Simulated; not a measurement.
Geometry relaxation of CO₂

The run: geometry relaxation of CO₂. Method and program: RKS PBE0-D4/def2-TZVP.

Figures and captions count atoms from 1; the log counts them from 0 in places.

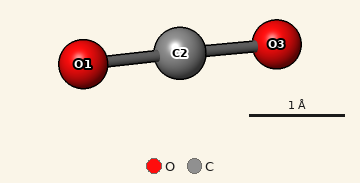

Figure 1. The starting structure (ball-and-stick view, seen at a tilt; atoms are numbered from 1 in the order of the input). Bond lengths as drawn: C–O 1.16 Å.

Summary:

```csv
quantity,value
outcome,converged
total energy,−5128.4582 eV
mean-field energy,−5128.4364 eV
dispersion energy,−0.0218 eV
SCF solution under orbital rotations,stable
largest force (length of the vector) at the end,under 0.001 eV/Å
dipole moment,0.00 D
hardware,"4 threads of Arm Neoverse V2, 23 GiB of memory available, shared host"
wall time,1.6 s (CPU time 5.1 s)
peak memory,0.43 GiB
```

The input:
```yaml
crystal:
  periodic: [false, false, false]
  atoms:
    - {symbol: O, position_ang: [0.756612, 0.968643, -1.891017]}
    - {symbol: C, position_ang: [0.049041, 0.054055, -1.926943]}
    - {symbol: O, position_ang: [-0.661409, -0.857318, -1.982855]}
basis:
  gaussian: {orbitals: def2-TZVP}
hamiltonian: {xc: pbe0, dispersion: d4}
relax: {f_tol: 0.005, max_steps: 200}
```

Launch command:
```bash
dft run in.yaml --threads 4 --pin off --events-out ev --progress --plain --max-ram 9574MiB
```

Output:
```
Functional definition: PBE0
  name "PBE0"
  cite "Adamo & Barone, J. Chem. Phys. 110, 6158 (1999) doi:10.1063/1.478522"
  cite "Perdew, Burke & Ernzerhof, Phys. Rev. Lett. 77, 3865 (1996) doi:10.1103/PhysRevLett.77.3865"
  parent pbe
  parameter a = 0.25
  parameter kappa = 0.804
  parameter beta = 0.06672455060314922
  exchange = (1 - a)*pbe_x(kappa = kappa, mu = beta*pi^2/3) + a*exact_x
  correlation = pbe_c(beta = beta)
482 factors; their error is unknown
mean field evaluation 1: about -5125.1473 eV, gradient 4.7e1 eV
mean field evaluation 2: about -5121.0797 eV, gradient 6.9e1 eV
mean field evaluation 4: about -5128.4128 eV, gradient 7.2e-1 eV
mean field evaluation 8: about -5128.4356 eV, gradient 9.0e-3 eV
mean field -5128.43563712 eV, -188.4665334856 hartree, gradient 1.7e-5 eV, S^2 0.000000; 0 other end points of the search recorded, 0 dependent functions left out
the calculation of the forces begins
reference -5128.43565204 eV, -188.4665340340 hartree; 11, 11 occupied and 82, 82 virtual orbitals, 482 factors
relax step   1: F+E_penalty+E_count = -5128.45738827 eV  Δ(F+E_penalty+E_count) = +0.000e0 eV  max|allowed force component| = 1.519e-1 eV/Å  Δτ_max = 0.0000 Å  (25 SCF iters, accepted)
these checks for a lower state are left out or cut short: starts, cluster_reference, orbital_swaps, neighbouring_geometries, increment
482 factors; their error is unknown
mean field evaluation 16: about -5128.4138 eV, gradient 2.8e-1 eV
mean field -5128.43589741 eV, -188.4665430511 hartree, gradient 2.5e-5 eV, S^2 0.000000; 0 other end points of the search recorded, 0 dependent functions left out
the calculation of the forces begins
reference -5128.43591233 eV, -188.4665435995 hartree; 11, 11 occupied and 82, 82 virtual orbitals, 482 factors
relax step   2: F+E_penalty+E_count = -5128.45764878 eV  Δ(F+E_penalty+E_count) = -2.605e-4 eV  max|allowed force component| = 1.245e-1 eV/Å  Δτ_max = 0.0012 Å  (30 SCF iters, accepted)
these checks for a lower state are left out or cut short: starts, cluster_reference, orbital_swaps, neighbouring_geometries, increment
482 factors; their error is unknown
mean field -5128.43643132 eV, -188.4665626720 hartree, gradient 2.2e-5 eV, S^2 0.000000; 0 other end points of the search recorded, 0 dependent functions left out
the calculation of the forces begins
reference -5128.43644624 eV, -188.4665632204 hartree; 11, 11 occupied and 82, 82 virtual orbitals, 482 factors
relax step   3: F+E_penalty+E_count = -5128.45818257 eV  Δ(F+E_penalty+E_count) = -5.338e-4 eV  max|allowed force component| = 5.432e-3 eV/Å  Δτ_max = 0.0057 Å  (28 SCF iters, accepted)
these checks for a lower state are left out or cut short: starts, cluster_reference, orbital_swaps, neighbouring_geometries, increment
482 factors; their error is unknown
mean field evaluation 32: about -5128.4144 eV, gradient 2.1e-1 eV
mean field -5128.43643154 eV, -188.4665626801 hartree, gradient 2.2e-5 eV, S^2 0.000000; 0 other end points of the search recorded, 0 dependent functions left out
the calculation of the forces begins
reference -5128.43644647 eV, -188.4665632285 hartree; 11, 11 occupied and 82, 82 virtual orbitals, 482 factors
relax step   4: F+E_penalty+E_count = -5128.45818289 eV  Δ(F+E_penalty+E_count) = -3.197e-7 eV  max|allowed force component| = 1.689e-5 eV/Å  Δτ_max = 0.0001 Å  (28 SCF iters, accepted)
```

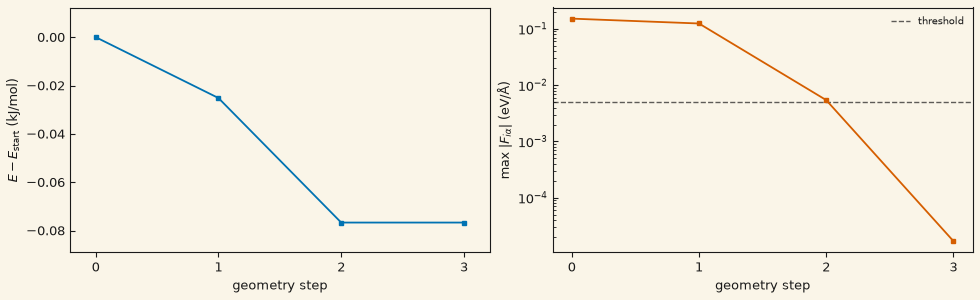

Figure 2. Progress of the relaxation, step by step (the first geometry is step 0 here and step 1 in the log). The atom that moves furthest after the best rigid fit is C2 (0.007 Å). Largest moves by element: C 0.007 Å, O 0.003 Å. The energy falls by 0.08 kJ/mol in 3 geometry steps. Largest force component: 0.15 eV/Å at the start, under 0.0001 eV/Å at the end. (Atoms are counted from 1 in the order of the input.)

```
482 factors; their error is unknown
mean field -5128.43643154 eV, -188.4665626801 hartree, gradient 1.3e-5 eV, S^2 0.000000; 1 other end points of the search recorded, 0 dependent functions left out
the calculation of the forces begins
reference -5128.43644647 eV, -188.4665632285 hartree; 11, 11 occupied and 82, 82 virtual orbitals, 482 factors
Total energy: -5128.45819782 eV, -188.4673625760 hartree
Atom 0 at     0.757043     0.968044    -1.887689 Å, force    -0.000005    -0.000004    -0.000008 eV/Å
Atom 1 at     0.048081     0.055127    -1.933606 Å, force     0.000010     0.000007     0.000017 eV/Å
Atom 2 at    -0.660880    -0.857791    -1.979521 Å, force    -0.000005    -0.000003    -0.000008 eV/Å
Dipole moment:    -0.000000    -0.000000    -0.000001 e Å
```

Trajectory as extended XYZ (Å, eV, eV/Å), 4 frames, from step=1 to step=4:
```
3
Properties=species:S:1:pos:R:3:forces:R:3 step=1 energy=-5128.45739
O     0.7566    0.9686   -1.8910    0.0038  -0.0214   0.0754
C     0.0490    0.0541   -1.9269   -0.0230   0.0230  -0.1519
O    -0.6614   -0.8573   -1.9829    0.0192  -0.0016   0.0765
3
Properties=species:S:1:pos:R:3:forces:R:3 step=2 energy=-5128.45765
O     0.7566    0.9685   -1.8904    0.0087  -0.0104   0.0622
C     0.0489    0.0542   -1.9281   -0.0180   0.0199  -0.1245
O    -0.6613   -0.8573   -1.9823    0.0094  -0.0095   0.0623
3
Properties=species:S:1:pos:R:3:forces:R:3 step=3 energy=-5128.45818
O     0.7571    0.9681   -1.8877   -0.0019  -0.0022  -0.0009
C     0.0481    0.0551   -1.9337   -0.0021  -0.0032   0.0014
O    -0.6609   -0.8578   -1.9795    0.0040   0.0054  -0.0005
3
Properties=species:S:1:pos:R:3:forces:R:3 step=4 energy=-5128.45818
O     0.7570    0.9680   -1.8877    0.0000   0.0000   0.0000
C     0.0481    0.0551   -1.9336    0.0000   0.0000   0.0000
O    -0.6609   -0.8578   -1.9795    0.0000   0.0000   0.0000
```
